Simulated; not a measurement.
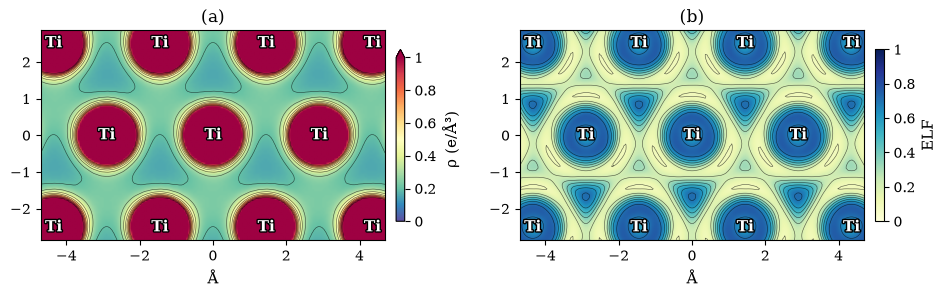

The picture shows: Ti. (a) valence electron density; (b) electron localisation function on the (001) plane of the conventional cell.

Space group P-1; a point of a scan over the structure, not its minimum; not relaxed (largest force 0.3 eV/Å); computed without spin polarisation; PAW files of the earlier set (soft_1).

Level of theory: DFT PBEsol, scalar-relativistic, plane waves, PAW.

The density is the valence pseudo-density of a PAW calculation; it isn't the true density close to the nuclei.

```yaml
crystal:
  lattice:
    - [-2.90019, 0.00000, 0.00000]
    - [-1.45009, -2.51164, 0.00000]
    - [-0.80561, -0.27907, 13.77243]
  atoms:
    - { symbol: Ti, position: [0.74074, 0.78704, 0.91667] }
    - { symbol: Ti, position: [0.88889, 0.86111, 0.25000] }
    - { symbol: Ti, position: [0.81481, 0.82407, 0.58333] }
    - { symbol: Ti, position: [0.25926, 0.21296, 0.08333] }
    - { symbol: Ti, position: [0.18519, 0.17593, 0.41667] }
    - { symbol: Ti, position: [0.11111, 0.13889, 0.75000] }
```

> What does the map show?

- The plane passes through Ti nuclei.
- Ti–Ti (2.90 Å): the density is about 0.2 e/Å³ at the midpoint; the ELF is about 0.25 at the midpoint (no localised pair shows between them).
- Between the atoms the lowest density in this plane is 0.16 e/Å³.
- The ELF has a maximum of about 0.70 in the space between the atoms, on no atom or two-centre bond.
- The features right at Ti lie inside the PAW spheres, where the map follows smoothed inner orbitals and isn't to be read closely.

Timing: the PBEsol single point behind this (6 atoms in its input) needed 62 s on 4 threads of Arm Neoverse V2, with a peak memory of 2.2 GiB. The command was `dft run input.yaml --threads 4 --pin off --max-ram 8192MiB --backend cpu --events-out ev --progress --plain --runs-dir out`. The host was shared, and the program was a development build.
